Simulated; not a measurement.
# C2H9ClHfN2O: one molecule under many settings

Aim: run C2H9ClHfN2O under a spread of inputs, and see what each costs and gives.

Program: an electronic-structure code, Gaussian basis. Level of theory: the settings change from run to run. These are calculated values, not measurements.

## 1. The relaxed structure

The structure was relaxed beforehand with PBE0-D4 in a triple-zeta def2 set. Hf takes a core potential in def2 sets; no spin-orbit term is included.

16 atoms, charge 0, spin multiplicity 1.

Atoms are counted from 1 here; the program's logs count them from 0.

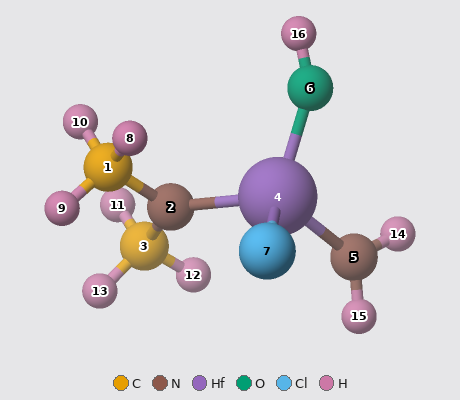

The geometry (carbon amber, nitrogen brown, hafnium purple, oxygen teal, chlorine blue, hydrogen pink); atoms are numbered from 1 in the order of the file.

## 2. r2SCAN0/def2-mTZVPP

This run has atoms shaken by 0.15 Å, high accuracy.

File in.yaml:

```yaml
crystal:
  periodic: [false, false, false]
  atoms:
    - {symbol: C, position_ang: [1.469724, 0.255615, 1.080211]}
    - {symbol: N, position_ang: [0.715091, -0.061860, 0.195800]}
    - {symbol: C, position_ang: [1.191275, -1.528654, -0.200412]}
    - {symbol: Hf, position_ang: [-0.849829, 0.952290, -0.190257]}
    - {symbol: N, position_ang: [-2.234709, -0.041352, -1.544044]}
    - {symbol: O, position_ang: [-1.863060, 1.045113, 1.412499]}
    - {symbol: Cl, position_ang: [-0.313532, 3.126007, -0.989960]}
    - {symbol: H, position_ang: [1.271607, 1.126326, 1.445317]}
    - {symbol: H, position_ang: [2.468415, 0.348411, 0.672176]}
    - {symbol: H, position_ang: [1.483518, -0.351757, 1.753007]}
    - {symbol: H, position_ang: [0.801335, -2.334263, 0.539717]}
    - {symbol: H, position_ang: [0.279886, -1.784561, -0.860142]}
    - {symbol: H, position_ang: [1.922275, -1.322968, -0.933822]}
    - {symbol: H, position_ang: [-3.040398, -0.688419, -1.508527]}
    - {symbol: H, position_ang: [-1.827946, -0.197031, -2.411148]}
    - {symbol: H, position_ang: [-2.193611, 0.975040, 2.188589]}
basis:
  gaussian: {orbitals: def2-mTZVPP}
hamiltonian: {xc: {name: r2SCAN0}}
accuracy: high
output: {forces: true}
```

The run is started by

```
$ dft run in.yaml --threads 2 --pin off --events-out ev --progress --plain --max-ram 22528MiB --backend cpu
```

What it wrote (excerpt; [...] marks lines left out):

```text
Functional definition: r2SCAN0
  name "r2SCAN0"
  cite "Bursch, Neugebauer, Ehlert & Grimme, J. Chem. Phys. 156, 134105 (2022) doi:10.1063/5.0086040"
  cite "Furness, Kaplan, Ning, Perdew & Sun, J. Phys. Chem. Lett. 11, 8208 (2020) doi:10.1021/acs.jpclett.0c02405"
  cite "Furness, Kaplan, Ning, Perdew & Sun, J. Phys. Chem. Lett. 11, 9248 (2020) doi:10.1021/acs.jpclett.0c03077"
  parent r2scan
[...]
4610 factors; integrals over basis functions are off by at most 1.1e-7 eV
[...]
mean field -21073.85498014 eV, -774.4498861481 hartree, gradient 3.4e-8 eV, S^2 0.000000; 0 other end points of the search recorded, 0 dependent functions left out
[...]
reference -21073.85498093 eV, -774.4498861773 hartree; 36, 36 occupied and 182, 182 virtual orbitals, 4610 factors
Total energy: -21073.85498093 eV, -774.4498861773 hartree
Atom 0 at     1.469724     0.255615     1.080211 Å, force     9.895384     6.505805     0.942959 eV/Å
Atom 1 at     0.715091    -0.061860     0.195800 Å, force    -6.398514    -9.075544   -10.686396 eV/Å
Atom 2 at     1.191275    -1.528654    -0.200412 Å, force    -7.663417     1.125743    -1.144607 eV/Å
Atom 3 at    -0.849829     0.952290    -0.190257 Å, force    -4.618112     0.167160    -2.201893 eV/Å
Atom 4 at    -2.234709    -0.041352    -1.544044 Å, force    -0.002993     0.181323     2.589855 eV/Å
Atom 5 at    -1.863060     1.045113     1.412499 Å, force     3.062236     0.820852    -7.112078 eV/Å
Atom 6 at    -0.313532     3.126007    -0.989960 Å, force     0.282962     0.335715    -0.112630 eV/Å
Atom 7 at     1.271607     1.126326     1.445317 Å, force    -1.024625     5.988935     2.847892 eV/Å
Atom 8 at     2.468415     0.348411     0.672176 Å, force     1.373860     0.246915     0.443752 eV/Å
Atom 9 at     1.483518    -0.351757     1.753007 Å, force     0.725562    -6.905245     8.623823 eV/Å
Atom 10 at     0.801335    -2.334263     0.539717 Å, force     2.606430     1.509572    -0.516558 eV/Å
Atom 11 at     0.279886    -1.784561    -0.860142 Å, force     1.361251     0.143952    -0.018000 eV/Å
Atom 12 at     1.922275    -1.322968    -0.933822 Å, force     1.843556    -1.056354     0.226213 eV/Å
Atom 13 at    -3.040398    -0.688419    -1.508527 Å, force     0.933517     0.939700     0.423208 eV/Å
Atom 14 at    -1.827946    -0.197031    -2.411148 Å, force     0.820271    -0.242906    -2.057048 eV/Å
Atom 15 at    -2.193611     0.975040     2.188589 Å, force    -3.197367    -0.685622     7.751509 eV/Å
Dipole moment:     0.160941    -0.865446     0.323470 e Å
```

Wall time 49 s (2 threads of AMD EPYC 7R13, shared host); peak memory 1.9 GiB.

Largest force 15.411 eV/Å, dipole 4.50 D.

## 3. CAM-B3LYP/def2-TZVPP

This run has atoms shaken by 0.15 Å.

File in.yaml:

```yaml
crystal:
  periodic: [false, false, false]
  atoms:
    - {symbol: C, position_ang: [1.585706, 0.309160, 1.297606]}
    - {symbol: N, position_ang: [0.728650, -0.219530, 0.084683]}
    - {symbol: C, position_ang: [0.934145, -1.436362, -0.410114]}
    - {symbol: Hf, position_ang: [-0.752455, 0.835250, -0.269901]}
    - {symbol: N, position_ang: [-2.100522, 0.021505, -1.516074]}
    - {symbol: O, position_ang: [-1.788811, 1.111294, 1.368309]}
    - {symbol: Cl, position_ang: [-0.236984, 3.037060, -0.885385]}
    - {symbol: H, position_ang: [1.186394, 1.353676, 1.575131]}
    - {symbol: H, position_ang: [2.496492, 0.319810, 0.567408]}
    - {symbol: H, position_ang: [1.581800, -0.245922, 1.843509]}
    - {symbol: H, position_ang: [1.234445, -2.275593, 0.289342]}
    - {symbol: H, position_ang: [0.521750, -1.667229, -1.361267]}
    - {symbol: H, position_ang: [2.234545, -1.505767, -0.692407]}
    - {symbol: H, position_ang: [-2.583602, -0.681483, -1.757623]}
    - {symbol: H, position_ang: [-1.759211, 0.021818, -3.236189]}
    - {symbol: H, position_ang: [-2.149960, 1.100492, 2.266519]}
basis:
  gaussian: {orbitals: def2-TZVPP}
hamiltonian: {xc: {name: CAM-B3LYP}}
```

The run is started by

```
$ dft run in.yaml --threads 2 --pin off --events-out ev --progress --plain --max-ram 22528MiB --backend cuda --devices 0, --max-vram 18GiB
```

What it wrote (excerpt; [...] marks lines left out):

```text
Functional definition: CAM-B3LYP
  name "CAM-B3LYP"
  cite "Yanai, Tew & Handy, Chem. Phys. Lett. 393, 51 (2004) doi:10.1016/j.cplett.2004.06.011"
  cite "Iikura, Tsuneda, Yanai & Hirao, J. Chem. Phys. 115, 3540 (2001) doi:10.1063/1.1383587"
  cite "Becke, Phys. Rev. A 38, 3098 (1988) doi:10.1103/PhysRevA.38.3098"
  cite "Lee, Yang & Parr, Phys. Rev. B 37, 785 (1988) doi:10.1103/PhysRevB.37.785"
  cite "Vosko, Wilk & Nusair, Can. J. Phys. 58, 1200 (1980) doi:10.1139/p80-159"
[...]
  # Exact exchange under (alpha + beta erf(omega r))/r, Becke's under what is left of 1/r.
[...]
2023 factors; their error is unknown
521 factors; integrals over basis functions are off by at most 1.8e-5 eV
[...]
mean field -21073.04358407 eV, -774.4200678925 hartree, gradient 2.6e-5 eV, S^2 0.000000; 0 other end points of the search recorded, 0 dependent functions left out
reference -21073.04375361 eV, -774.4200741232 hartree; 36, 36 occupied and 343, 343 virtual orbitals, 2023 factors
Total energy: -21073.04375361 eV, -774.4200741232 hartree
```

Wall time 3.5 s (1 × H100 (card shared with other runs) with 2 threads of AMD EPYC 7R13, shared host).

## 4. wB97X-V/ANO-RCC-VTZP

This run has atoms shaken by 0.03 Å.

File in.yaml:

```yaml
crystal:
  periodic: [false, false, false]
  atoms:
    - {symbol: C, position_ang: [1.568756, 0.336017, 1.086100]}
    - {symbol: N, position_ang: [0.652326, -0.237857, 0.085238]}
    - {symbol: C, position_ang: [1.039058, -1.524564, -0.400475]}
    - {symbol: Hf, position_ang: [-1.019545, 0.936711, -0.277106]}
    - {symbol: N, position_ang: [-2.042208, -0.040236, -1.682068]}
    - {symbol: O, position_ang: [-2.011130, 1.143623, 1.345824]}
    - {symbol: Cl, position_ang: [-0.155564, 3.006391, -1.025293]}
    - {symbol: H, position_ang: [1.174940, 1.291692, 1.468881]}
    - {symbol: H, position_ang: [2.515337, 0.479999, 0.697923]}
    - {symbol: H, position_ang: [1.608752, -0.347375, 1.992528]}
    - {symbol: H, position_ang: [1.141046, -2.294208, 0.429285]}
    - {symbol: H, position_ang: [0.356270, -1.899257, -1.127998]}
    - {symbol: H, position_ang: [1.987201, -1.437647, -0.891023]}
    - {symbol: H, position_ang: [-3.001158, -0.473283, -1.531038]}
    - {symbol: H, position_ang: [-1.897682, -0.086646, -2.637524]}
    - {symbol: H, position_ang: [-2.129762, 1.026057, 2.245866]}
basis:
  gaussian: {orbitals: ANO-RCC-VTZP}
hamiltonian: {xc: {name: wB97X-V}}
```

Same command.

What it wrote (excerpt; [...] marks lines left out):

```text
Functional definition: wB97X-V
  name "wB97X-V"
  cite "Mardirossian & Head-Gordon, Phys. Chem. Chem. Phys. 16, 9904 (2014) doi:10.1039/C3CP54374A"
  cite "Becke, J. Chem. Phys. 107, 8554 (1997) doi:10.1063/1.475007"
  cite "Vydrov & Van Voorhis, J. Chem. Phys. 133, 244103 (2010) doi:10.1063/1.3521275"
[...]
      + integral(e_c_pw_opposite_spin*poly(b97_u_opposite, cos0, cos1)) + vv10(b, c)
3140 factors; their error is unknown
634 factors; integrals over basis functions are off by at most 7.5e-6 eV
[...]
mean field -430169.35704605 eV, -15808.4322921795 hartree, gradient 4.7e-5 eV, S^2 0.000000; 0 other end points of the search recorded, 0 dependent functions left out
reference -430169.35704169 eV, -15808.4322920194 hartree; 66, 66 occupied and 348, 348 virtual orbitals, 3140 factors
Total energy: -430169.35704169 eV, -15808.4322920194 hartree
Relativity: scalar
```

Run time: 16 s. Hardware: 1 × H100 (card shared with other runs) with 2 threads of AMD EPYC 7R13, shared host; peak host memory 1.4 GiB.

## 5. B3LYP5/def2-SVP

Set apart from the defaults: multiplicity 3, restricted open-shell orbitals.

File in.yaml:

```yaml
crystal:
  periodic: [false, false, false]
  atoms:
    - {symbol: C, position_ang: [1.555908, 0.325581, 1.110067]}
    - {symbol: N, position_ang: [0.643726, -0.220318, 0.130879]}
    - {symbol: C, position_ang: [1.072532, -1.495943, -0.380317]}
    - {symbol: Hf, position_ang: [-0.976328, 0.925772, -0.248455]}
    - {symbol: N, position_ang: [-2.073689, -0.052263, -1.643328]}
    - {symbol: O, position_ang: [-2.054417, 1.110623, 1.340566]}
    - {symbol: Cl, position_ang: [-0.163832, 3.025988, -1.051460]}
    - {symbol: H, position_ang: [1.209336, 1.301076, 1.476918]}
    - {symbol: H, position_ang: [2.557206, 0.488434, 0.687400]}
    - {symbol: H, position_ang: [1.660594, -0.332463, 1.984768]}
    - {symbol: H, position_ang: [1.166488, -2.241720, 0.422784]}
    - {symbol: H, position_ang: [0.353678, -1.875401, -1.108240]}
    - {symbol: H, position_ang: [2.053409, -1.423395, -0.872403]}
    - {symbol: H, position_ang: [-2.986311, -0.461733, -1.502396]}
    - {symbol: H, position_ang: [-1.850245, -0.091980, -2.628821]}
    - {symbol: H, position_ang: [-2.168044, 1.017742, 2.282039]}
basis:
  gaussian: {orbitals: def2-SVP}
magnetization: {spin_polarized: false, initial_magnetization: 2}
hamiltonian: {xc: {name: B3LYP5}}
output: {forces: true}
```

The run is started by

```
$ dft run in.yaml --threads 2 --pin off --events-out ev --progress --plain --max-ram 22528MiB --backend cpu
```

What it wrote (excerpt; [...] marks lines left out):

```text
Functional definition: B3LYP5
  name "B3LYP5"
  cite "Stephens, Devlin, Chabalowski & Frisch, J. Phys. Chem. 98, 11623 (1994) doi:10.1021/j100096a001"
  cite "Becke, Phys. Rev. A 38, 3098 (1988) doi:10.1103/PhysRevA.38.3098"
  cite "Lee, Yang & Parr, Phys. Rev. B 37, 785 (1988) doi:10.1103/PhysRevB.37.785"
  cite "Vosko, Wilk & Nusair, Can. J. Phys. 58, 1200 (1980) doi:10.1139/p80-159"
[...]
1656 factors; integrals over basis functions are off by at most 1.4e-3 eV
[...]
mean field -21062.38489366 eV, -774.0283682447 hartree, gradient 3.3e-6 eV, S^2 2.000000; 12 other end points of the search recorded, 0 dependent functions left out
[...]
reference -21062.38526893 eV, -774.0283820358 hartree; 37, 35 occupied and 128, 130 virtual orbitals, 1656 factors
Total energy: -21062.38526893 eV, -774.0283820358 hartree
[...]
Atom 6 at    -0.163832     3.025988    -1.051460 Å, force     0.900755     0.587729    -0.183098 eV/Å
Atom 7 at     1.209336     1.301076     1.476918 Å, force    -0.160074     0.157685     0.057341 eV/Å
Atom 8 at     2.557206     0.488434     0.687400 Å, force     0.187387    -0.127374    -0.166376 eV/Å
Atom 9 at     1.660594    -0.332463     1.984768 Å, force    -0.006684    -0.287036     0.045233 eV/Å
Atom 10 at     1.166488    -2.241720     0.422784 Å, force     0.043267    -0.193883     0.555208 eV/Å
Atom 11 at     0.353678    -1.875401    -1.108240 Å, force    -0.248620     0.006636    -0.149396 eV/Å
Atom 12 at     2.053409    -1.423395    -0.872403 Å, force     0.262448     0.181326     0.015730 eV/Å
Atom 13 at    -2.986311    -0.461733    -1.502396 Å, force    -0.665671    -0.204520     0.091053 eV/Å
Atom 14 at    -1.850245    -0.091980    -2.628821 Å, force     0.003234    -0.156788    -0.317901 eV/Å
Atom 15 at    -2.168044     1.017742     2.282039 Å, force    -0.170551     0.051186     0.348513 eV/Å
Dipole moment:     0.925644    -0.885173     0.440248 e Å
```

Run time: 92 s. Hardware: 2 threads of AMD EPYC 7R13, shared host.

Largest force 5.522 eV/Å, dipole 6.51 D.

## 6. BHLYP/def2-TZVPD

This run has relativity set to scalar.

in.yaml: that of step 5 with these lines changed.

```diff
@@ -20,5 +20,4 @@
 basis:
-  gaussian: {orbitals: def2-SVP}
-magnetization: {spin_polarized: false, initial_magnetization: 2}
-hamiltonian: {xc: {name: B3LYP5}}
+  gaussian: {orbitals: def2-TZVPD}
+hamiltonian: {xc: {name: BHLYP}, pseudopotentials: {relativity: scalar}}
 output: {forces: true}
```

The run is started by

```
$ dft run in.yaml --threads 2 --pin off --events-out ev --progress --plain --max-ram 22528MiB --backend cuda --devices 0, --max-vram 18GiB
```

What it wrote (excerpt; [...] marks lines left out):

```text
Functional definition: BHLYP
  name "BHLYP"
  cite "Becke, J. Chem. Phys. 98, 1372 (1993) doi:10.1063/1.464304"
  cite "Becke, Phys. Rev. A 38, 3098 (1988) doi:10.1103/PhysRevA.38.3098"
  cite "Lee, Yang & Parr, Phys. Rev. B 37, 785 (1988) doi:10.1103/PhysRevB.37.785"
[...]
2320 factors; their error is unknown
[...]
mean field -21117.48429908 eV, -776.0532340461 hartree, gradient 5.1e-5 eV, S^2 0.000000; 0 other end points of the search recorded, 0 dependent functions left out
[...]
reference -21117.48456017 eV, -776.0532436413 hartree; 36, 36 occupied and 322, 322 virtual orbitals, 2320 factors
Total energy: -21117.48456017 eV, -776.0532436413 hartree
Relativity: scalar
Atom 0 at     1.555908     0.325581     1.110067 Å, force     0.204759     0.075430     0.172220 eV/Å
Atom 1 at     0.643726    -0.220318     0.130879 Å, force     0.112196    -0.042698     0.056812 eV/Å
[...]
Atom 6 at    -0.163832     3.025988    -1.051460 Å, force     0.024765     0.140090    -0.054977 eV/Å
Atom 7 at     1.209336     1.301076     1.476918 Å, force     0.101350    -0.268756    -0.085582 eV/Å
Atom 8 at     2.557206     0.488434     0.687400 Å, force    -0.276433    -0.048096     0.121990 eV/Å
Atom 9 at     1.660594    -0.332463     1.984768 Å, force    -0.028113     0.186941    -0.244012 eV/Å
Atom 10 at     1.166488    -2.241720     0.422784 Å, force    -0.029063     0.203699    -0.221884 eV/Å
Atom 11 at     0.353678    -1.875401    -1.108240 Å, force     0.215031     0.092641     0.202943 eV/Å
Atom 12 at     2.053409    -1.423395    -0.872403 Å, force    -0.272606    -0.020363     0.131274 eV/Å
Atom 13 at    -2.986311    -0.461733    -1.502396 Å, force     0.302304     0.125011    -0.079622 eV/Å
Atom 14 at    -1.850245    -0.091980    -2.628821 Å, force    -0.104559    -0.014716     0.321374 eV/Å
Atom 15 at    -2.168044     1.017742     2.282039 Å, force     0.017766     0.053917    -0.424574 eV/Å
Dipole moment:    -0.071973    -0.599874     0.261167 e Å
```

It took 4 s on 1 × H100 (card shared with other runs) with 2 threads of AMD EPYC 7R13, shared host.

Largest force 0.514 eV/Å, dipole 3.16 D.

## 7. wB97X/def2-TZVPP

Set apart from the defaults: atoms shaken by 0.08 Å, a grid of angular degree 23.

File in.yaml:

```yaml
crystal:
  periodic: [false, false, false]
  atoms:
    - {symbol: C, position_ang: [1.547370, 0.348966, 1.096303]}
    - {symbol: N, position_ang: [0.540063, 0.060736, 0.045080]}
    - {symbol: C, position_ang: [1.188136, -1.529552, -0.429802]}
    - {symbol: Hf, position_ang: [-0.932523, 0.860741, -0.201709]}
    - {symbol: N, position_ang: [-1.939427, 0.013742, -1.667958]}
    - {symbol: O, position_ang: [-2.090680, 1.107065, 1.223948]}
    - {symbol: Cl, position_ang: [-0.164845, 3.004650, -1.068805]}
    - {symbol: H, position_ang: [1.219857, 1.304237, 1.624540]}
    - {symbol: H, position_ang: [2.347747, 0.450463, 0.693279]}
    - {symbol: H, position_ang: [1.625234, -0.248253, 2.071905]}
    - {symbol: H, position_ang: [1.098998, -2.201350, 0.458089]}
    - {symbol: H, position_ang: [0.466018, -1.775682, -1.135765]}
    - {symbol: H, position_ang: [2.096688, -1.568358, -0.770281]}
    - {symbol: H, position_ang: [-2.995004, -0.478438, -1.418253]}
    - {symbol: H, position_ang: [-1.702713, 0.053467, -2.669873]}
    - {symbol: H, position_ang: [-2.094891, 0.946582, 2.215541]}
basis:
  gaussian: {orbitals: def2-TZVPP, final_grid: {core_spheres: 8, valence_spheres: 7, degree: 23}}
hamiltonian: {xc: {name: wB97X}}
output: {forces: true}
```

Launched as before.

What it wrote (excerpt; [...] marks lines left out):

```text
Functional definition: wB97X
  name "wB97X"
  cite "Chai & Head-Gordon, J. Chem. Phys. 128, 084106 (2008) doi:10.1063/1.2834918"
  cite "Becke, J. Chem. Phys. 107, 8554 (1997) doi:10.1063/1.475007"
[...]
  # The coefficients of nought are those of the uniform gas.
[...]
      + exact_x_lr(omega)
[...]
      + integral(e_c_pw_opposite_spin*poly(b97_u_opposite, 1, cos1, cos2, cos3, cos4))
2020 factors; their error is unknown
486 factors; integrals over basis functions are off by at most 1.2e-5 eV
[...]
mean field -21079.98532023 eV, -774.6751719910 hartree, gradient 3.0e-5 eV, S^2 0.000000; 0 other end points of the search recorded, 0 dependent functions left out
[...]
reference -21079.98527442 eV, -774.6751703077 hartree; 36, 36 occupied and 343, 343 virtual orbitals, 2020 factors
Total energy: -21079.98527442 eV, -774.6751703077 hartree
[...]
Atom 6 at    -0.164845     3.004650    -1.068805 Å, force     0.007102     0.040433     0.085874 eV/Å
Atom 7 at     1.219857     1.304237     1.624540 Å, force     0.699203    -0.395388    -0.967125 eV/Å
Atom 8 at     2.347747     0.450463     0.693279 Å, force    10.014352     1.432908    -4.564861 eV/Å
Atom 9 at     1.625234    -0.248253     2.071905 Å, force    -0.380046    -0.408534    -1.878043 eV/Å
Atom 10 at     1.098998    -2.201350     0.458089 Å, force    -0.092887     0.851924    -0.552183 eV/Å
Atom 11 at     0.466018    -1.775682    -1.135765 Å, force    -1.013494    -0.841792    -1.388582 eV/Å
Atom 12 at     2.096688    -1.568358    -0.770281 Å, force     5.276968     0.777557    -1.963840 eV/Å
Atom 13 at    -2.995004    -0.478438    -1.418253 Å, force     4.215220     1.985381    -1.595719 eV/Å
Atom 14 at    -1.702713     0.053467    -2.669873 Å, force    -0.764306    -0.354005     0.791260 eV/Å
Atom 15 at    -2.094891     0.946582     2.215541 Å, force    -0.230429     0.516904    -2.318868 eV/Å
Dipole moment:     0.304320    -1.169887     0.532859 e Å
```

Run time: 3.6 s. Hardware: 1 × H100 (card shared with other runs) with 2 threads of AMD EPYC 7R13, shared host; peak host memory 1 GiB.

Largest force 19.548 eV/Å, dipole 6.35 D.

[end of part 1 of 2]
